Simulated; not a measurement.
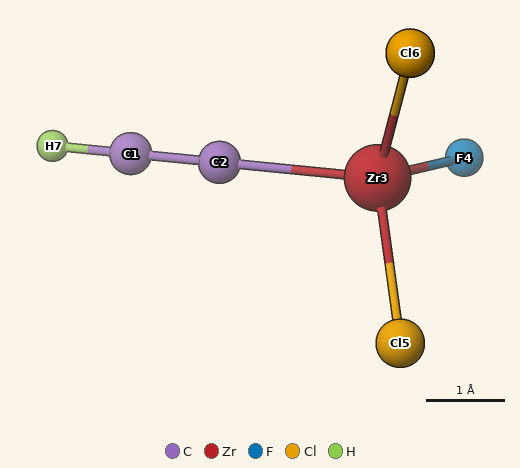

Figure 1. The structure as given in the input (ball-and-stick view, seen at a tilt; atoms are numbered from 1 in the order of the input). Sticks mark near contacts.

**Single-point calculation of C$_{2}$HCl$_{2}$FZr**

The run: single-point calculation of C$_{2}$HCl$_{2}$FZr. Method and program: RKS PBE0/def2-SVPD.

The geometry comes from this level: PBE0-D4/def2-TZVP.

**Output**
```
Functional definition: PBE0
  name "PBE0"
  cite "Adamo & Barone, J. Chem. Phys. 110, 6158 (1999) doi:10.1063/1.478522"
  cite "Perdew, Burke & Ernzerhof, Phys. Rev. Lett. 77, 3865 (1996) doi:10.1103/PhysRevLett.77.3865"
  parent pbe
  parameter a = 0.25
  parameter kappa = 0.804
  parameter beta = 0.06672455060314922
  exchange = (1 - a)*pbe_x(kappa = kappa, mu = beta*pi^2/3) + a*exact_x
  correlation = pbe_c(beta = beta)
1515 factors; their error is unknown
mean field evaluation 1: about -31106.0943 eV, gradient 5.5e1 eV
mean field evaluation 2: about -31069.0167 eV, gradient 1.5e2 eV
mean field evaluation 4: about -31112.1339 eV, gradient 1.8e1 eV
mean field evaluation 8: about -31112.9396 eV, gradient 2.1e-1 eV
mean field evaluation 16: about -31113.1405 eV, gradient 1.3e-4 eV
mean field -31113.14049920 eV, -1143.3868241013 hartree, gradient 3.3e-5 eV, S^2 0.000000; 0 other end points of the search recorded, 0 dependent functions left out
reference -31113.14054742 eV, -1143.3868258737 hartree; 34, 34 occupied and 125, 125 virtual orbitals, 1515 factors
Total energy: -31113.14054742 eV, -1143.3868258737 hartree
```

The run was set up as follows.

**Input file**
```yaml
crystal:
  periodic: [false, false, false]
  atoms:
    - {symbol: C, position_ang: [1.640440, -1.328483, 0.765260]}
    - {symbol: C, position_ang: [0.738204, -0.630677, 0.345722]}
    - {symbol: Zr, position_ang: [-0.869714, 0.598493, -0.403730]}
    - {symbol: F, position_ang: [-2.246925, -0.528660, -1.009404]}
    - {symbol: Cl, position_ang: [-0.055366, 1.885931, -2.162539]}
    - {symbol: Cl, position_ang: [-1.639837, 1.944738, 1.330820]}
    - {symbol: H, position_ang: [2.433188, -1.941342, 1.133850]}
basis:
  gaussian: {orbitals: def2-SVPD}
hamiltonian: {xc: {name: PBE0}}
```

Command:
```bash
dft run in.yaml --threads 4 --pin off --events-out ev --progress --plain --max-ram 10444MiB
```

**Summary**

| quantity | value |
| --- | --- |
| outcome | converged |
| total energy | −31113.1405 eV |
| SCF solution under orbital rotations | stable |
| hardware | 4 threads of Arm Neoverse V1, 23 GiB of memory available, shared host |
| wall time | 2.4 s (CPU time 9 s) |
| peak memory | 0.38 GiB |
